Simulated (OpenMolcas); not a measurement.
## Multiconfigurational calculation, with input and output: Ti³⁺

- system: Ti³⁺, among 6 point charges of −2 e at 2.06 Å, octahedron (Oh), whose field is part of the energies.
- method: state-averaged CASSCF, active space 1 electron in the shell 3d, basis ANO-RCC-VDZP, DKH2 scalar Hamiltonian, spin-orbit coupling by RASSI with atomic mean-field integrals (OpenMolcas)

**The program's output (extracts)**
```
--- SEWARD ---
Basis set label: TI.ANO-RCC...5S4P2D1F.

      Electronic valence basis set:
      ------------------
      Associated Effective Charge  22.000000 au
      Associated Actual Charge     22.000000 au
      Nuclear Model: Point charge

      Shell  nPrim  nBasis  Cartesian Spherical Contaminant
         s      21       5        X
         p      15       4        X
         d      10       2                 X
         f       6       1                 X
                  Relativistic Douglas-Kroll-Hess integrals:
                    - DKH order of Hamiltonian: 2
                    - DKH order of Properties : 0
                  Atomic mean-field integrals
--- RASSCF ---
Wave function specifications:
      -----------------------------

      Number of closed shell electrons          18
      Number of electrons in active shells       1
      Max number of holes in RAS1 space          0
      Max nr of electrons in RAS3 space          0
      Number of inactive orbitals                9
      Number of active orbitals                  5
      Number of secondary orbitals              20
      Spin quantum number                      0.5
      State symmetry                             1
Orbital specifications:
      -----------------------

      Symmetry species                           1   2
                                                ag  au
      Frozen orbitals                            0   0
      Inactive orbitals                          3   6
      Active orbitals                            5   0
      RAS1 orbitals                              0   0
      RAS2 orbitals                              5   0
      RAS3 orbitals                              0   0
      Secondary orbitals                         7  13
      Deleted orbitals                           0   0
      Number of basis functions                 15  19
      Number of CSFs                             5
      Number of root(s) required                 5
      Iter CI   SX   CI       RASSCF       Energy    max ROT     max BLB   max BLB  Level Ln srch  Step   QN
          iter iter root      energy       change     param      element    value   shift minimum  type update
 Nr of preliminary CI iterations:   1
        1   1    5    0  -860.25456482    0.00E+00  -2.01E-01*   4  10 2 -2.34E-01*  0.43   0.00    SX    NO
        2   1    5    0  -860.32824791   -7.37E-02* -3.42E-02    6  12 2  4.41E-02*  0.53   0.00    SX    NO
        3   1    5    0  -860.33034188   -2.09E-03* -1.13E-02    6  12 2  8.36E-03*  0.54   0.00    SX    NO
        4   1    4    0  -860.33053341   -1.92E-04* -3.25E-03    6  12 2  2.95E-03*  0.54   0.00    SX    NO
        5   1    4    0  -860.33055361   -2.02E-05* -1.60E-03    5  11 2  9.25E-04*  0.54   1.50    LS   YES
        6   1    4    0  -860.33055610   -2.49E-06* -2.27E-04    5   8 2 -1.75E-04*  0.54   1.01    QN   YES
        7   1    4    0  -860.33055618   -7.99E-08*  8.48E-05    4   7 2 -6.06E-05   0.54   1.41    QN   YES
        8   1    3    0  -860.33055619   -7.71E-09  -1.84E-06    6   9 2 -2.42E-06   0.54   1.00    QN   YES
      Convergence after  8 iterations
        9   1    3    0  -860.33055619   -8.53E-12  -1.84E-06    6   9 2 -6.86E-07   0.54   1.00    QN   YES
      Natural orbitals and occupation numbers for root  1
      sym 1:   1.000000  -0.000000   0.000000  -0.000000  -0.000000
      Natural orbitals and occupation numbers for root  2
      sym 1:   0.000000   1.000000   0.000000   0.000000   0.000000
      Natural orbitals and occupation numbers for root  3
      sym 1:   0.000000  -0.000000   0.000000   1.000000   0.000000
::    RASSCF root number  1 Total energy:   -860.34260602
::    RASSCF root number  2 Total energy:   -860.34260601
::    RASSCF root number  3 Total energy:   -860.34260601
::    RASSCF root number  4 Total energy:   -860.31248145
::    RASSCF root number  5 Total energy:   -860.31248145
--- RASSI ---
SPIN-FREE ENERGIES:
  (Shifted by EMIN (a.u.) =       -860.3426060150)

 SF State       Relative EMIN(au)   Rel lowest level(eV)    D:o, cm**(-1)      L_eff

     1             0.0000000000        0.0000000000              0.0000         2.0
     2             0.0000000000        0.0000000000              0.0000         2.0
     3             0.0000000000        0.0000000000              0.0000         2.0
     4             0.0301245629        0.8197311174           6611.5773         2.0
     5             0.0301245629        0.8197311174           6611.5773         2.0
     Dipole printing threshold changed to   1.00000000E+00
Eigenvalues of complex Hamiltonian:
   -----------------------------------
  (Shifted by EMIN (a.u.) =       -860.3426060150)

 SO State       Relative EMIN(au)   Rel lowest level(eV)    D:o, cm**(-1)     J-value

     1            -0.0003514469        0.0000000000              0.0000         1.7
     2            -0.0003514469        0.0000000000              0.0000         1.6
     3            -0.0003514469        0.0000000000              0.0000         1.4
     4            -0.0003514469        0.0000000000              0.0000         1.3
     5             0.0006563672        0.0274240182            221.1896         2.0
     6             0.0006563672        0.0274240182            221.1896         2.0
     7             0.0301478263        0.8299275026           6693.8167         2.1
     8             0.0301478263        0.8299275026           6693.8167         2.1
     9             0.0301478263        0.8299275026           6693.8167         1.2
    10             0.0301478263        0.8299275026           6693.8167         1.2
Weights of the five most important spin-orbit-free states for each spin-orbit state.

 SO State  Total energy (au)           Spin-free states, spin, and weights
 -------------------------------------------------------------------------------------------------------
    1        -0.000351       3 0.5  0.6662    2 0.5  0.1666    1 0.5  0.1665    5 0.5  0.0006    4 0.5  0.0002
    2        -0.000351       2 0.5  0.5241    1 0.5  0.2540    3 0.5  0.2211    5 0.5  0.0005    4 0.5  0.0003
    3        -0.000351       3 0.5  0.4450    1 0.5  0.4119    2 0.5  0.1423    4 0.5  0.0005    5 0.5  0.0003
    4        -0.000351       1 0.5  0.4999    2 0.5  0.4993    4 0.5  0.0006    5 0.5  0.0002    3 0.5  0.0000
    5         0.000656       1 0.5  0.3333    3 0.5  0.3333    2 0.5  0.3333    5 0.5  0.0000    4 0.5  0.0000
    6         0.000656       2 0.5  0.3333    1 0.5  0.3333    3 0.5  0.3333    4 0.5  0.0000    5 0.5  0.0000
    7         0.030148       5 0.5  0.9992    3 0.5  0.0004    2 0.5  0.0004    1 0.5  0.0000    4 0.5  0.0000
    8         0.030148       5 0.5  0.9992    3 0.5  0.0004    2 0.5  0.0004    1 0.5  0.0000    4 0.5  0.0000
    9         0.030148       4 0.5  0.9992    1 0.5  0.0005    2 0.5  0.0001    3 0.5  0.0001    5 0.5  0.0000
   10         0.030148       4 0.5  0.9992    1 0.5  0.0005    2 0.5  0.0001    3 0.5  0.0001    5 0.5  0.0000
 -------------------------------------------------------------------------------------------------------
```

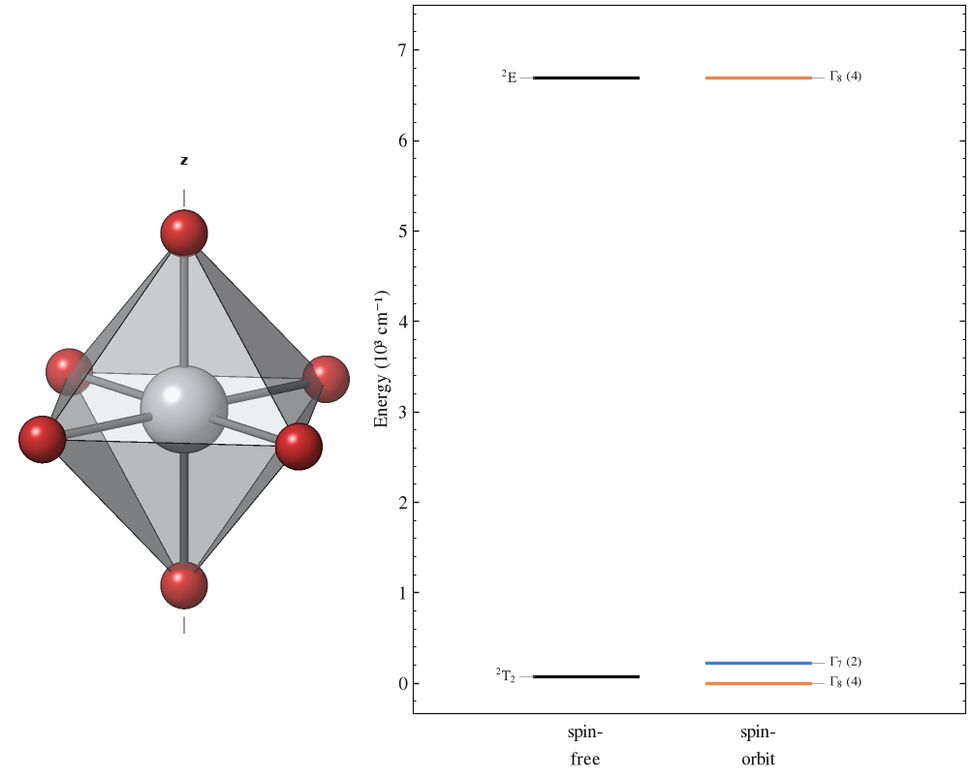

Figure 1. Ti³⁺ (3d) among 6 point charges of −2 e at 2.06 Å, arranged as: octahedron (Oh), with its levels. Labels give the representation in O, Td, D4 or D3 as the site allows (double group for half-integer spin) where it could be assigned and, in brackets, the degeneracy; spin-free states, where drawn, share the zero of the spin-orbit levels. The ground level is Γ₈, 4-fold degenerate, 100 % from states of spin multiplicity 2. The next level lies at 221 cm⁻¹ (Γ₇). The lowest spin-free state is ²T₂, from the free-ion D term; of the same spin there follows at 6,610 cm⁻¹ (²E) above it. A ligand-field fit to the spin-free states gives |10Dq| = 6,610 cm⁻¹.

**Input**
```
&GATEWAY
Coord
1

Ti 0.0 0.0 0.0
Basis=ANO-RCC-VDZP
Group=XYZ
NoMove
AngMom=0.0 0.0 0.0
AMFI
XField
3 Angstrom 0
2.060000 0.000000 0.000000 -2.000000
0.000000 2.060000 0.000000 -2.000000
0.000000 0.000000 2.060000 -2.000000
&SEWARD
&RASSCF
FileOrb=start.orb
Symmetry=1
Spin=2
nActEl=1 0 0
Inactive=3 6
Ras2=5 0
CIRoot=5 5 1
SDav=5
CIMx=300
Iter=120 100
PrWF=0.3
OrbListing=Nothing
MaxOrb=0
>>> COPY $Project.JobIph JOB001
&RASSI
NrOfJobIphs=1 5
1 2 3 4 5
IphNames
JOB001
EJob
SpinOrbit
DIPRint=1.0
SOCoupling=1000.0
Subsets=2
Property=9
'ANGMOM' 1 'ANGMOM' 2 'ANGMOM' 3 'MLTPL  1' 1 'MLTPL  1' 2 'MLTPL  1' 3
'AMFI' 1 'AMFI' 2 'AMFI' 3
SOProperty=3
'ANGMOM' 1 'ANGMOM' 2 'ANGMOM' 3
```

The file start.orb holds starting orbitals from an earlier step. A driver script formed the levels outside the program, from RASSI's spin-orbit matrix and the active-space energies, averaged over the components of each term or state.

Launched with:
```bash
OMP_NUM_THREADS=1 MOLCAS_MEM=1689 MOLCAS_PROJECT=a pymolcas a.inp > a.log  # once for each step of the input, in one work folder
```

**Results in brief**

```tsv
quantity	value
outcome	converged
energy of the lowest spin-free term	−860.34261 hartree
energy of the lowest spin-orbit level	−860.34296 hartree
largest spread among components of a term	0.0 cm⁻¹
hardware	1 thread of Arm Neoverse V1, 24 GiB of memory available, shared host
wall time	1.6 s
```

**Notes**

To bear in mind: point charges lack covalency, field too small at true ligand charges.
